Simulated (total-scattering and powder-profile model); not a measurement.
# VO₂: the same G(r) from short and from long data

VO₂, monoclinic, space group C2/m (No. 12), a = 5.024 Å, b = 3.067 Å, c = 5.048 Å and β = 107.9° (computed by DFT). G(r) was computed from the structure for X-rays, with the data cut at Q = 8, 24 and 35 Å⁻¹.

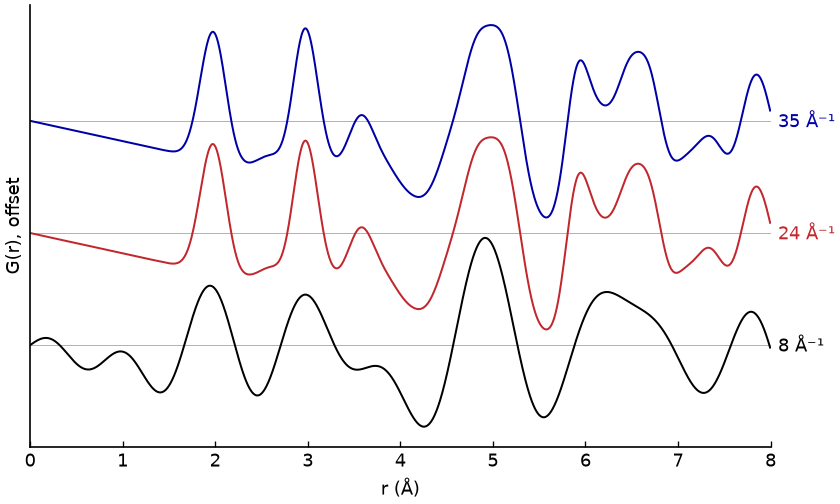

Two distances can be told apart only if they differ by about π/Q_max, which is 0.39 Å at 8 Å⁻¹ and 0.09 Å at 35 Å⁻¹. Thermal motion sets another limit: the pairs at the first distance alone give a peak about 0.28 Å wide, however far the data go. The cut also leaves ripples around every peak, with a period of about 2π/Q_max, 0.79 Å in the lowest curve. They are no distances, though they look like small peaks.
